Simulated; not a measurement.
Consider Mn3PdN.

```
Pd Mn N
1.0
     3.97900    0.00000    0.00000
     0.00000    3.97900    0.00000
     0.00000    0.00000    3.97900
Pd Mn N
1 3 1
Direct
  0.00000 0.00000 0.00000
  0.50000 0.50000 0.00000
  0.50000 0.00000 0.50000
  0.00000 0.50000 0.50000
  0.50000 0.50000 0.50000
```

Space group Pm-3m; computed pressure about −5 GPa in this cell; the SCF solution may not be the lowest one; the program warned that another magnetic order may lie lower; spin-polarised.

Theory: Kohn-Sham DFT of a periodic cell, PBE, built-in PAW.

Predict the valence pseudo-density, electron localisation function and spin density between the atoms.

Answer. Mn–N (1.99 Å): the density is about 0.66 e/Å³ at the midpoint; the ELF peaks at about 0.80 in the valence shell of N, 0.6 Å from its nucleus, and is about 0.25 at the midpoint (no localised pair shows between them).
Mn–Pd (2.81 Å): ρ is about 0.25 e/Å³ halfway; the ELF is about 0.30 at the midpoint: no shared electron pair shows on this line.
The spin density sits on Mn: +2.8 μB (×3) in one cell of 5 atoms, with smaller moments on Pd (up to +0.38 μB) and N (up to −0.10 μB): parallel moments (a ferromagnetic arrangement) in this solution. The cell of the calculation (5 atoms) carries 9.8 μB of net spin moment.

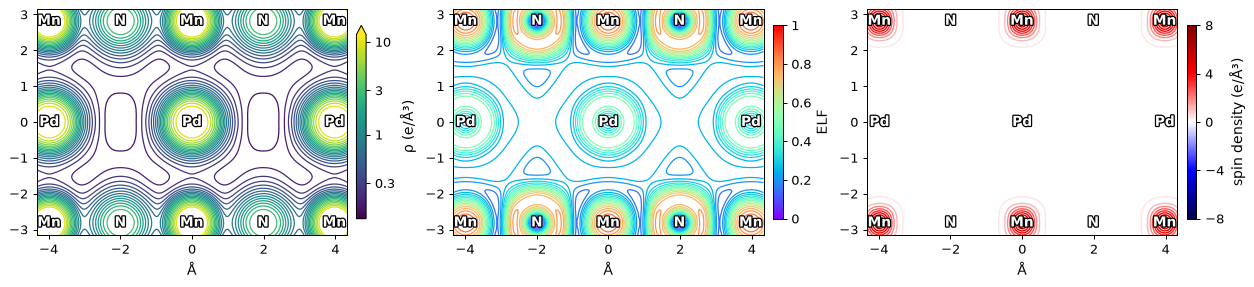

Computed valence pseudo-density, electron localisation function and spin density on the (101̄) plane of the conventional cell, in this order. 

In a PAW calculation such maps are meaningful between the atoms, not at the nuclei.

The PBE single point behind this (5 atoms in its input) took 7.3 s of wall time on 2 threads of Arm Neoverse V2, with a peak memory of 0.46 GiB. The command was `dft run input.yaml --threads 2 --pin off --max-ram 5120MiB --backend cpu --events-out ev --progress --plain --runs-dir out`. The host was shared with other jobs. The program was a development build.
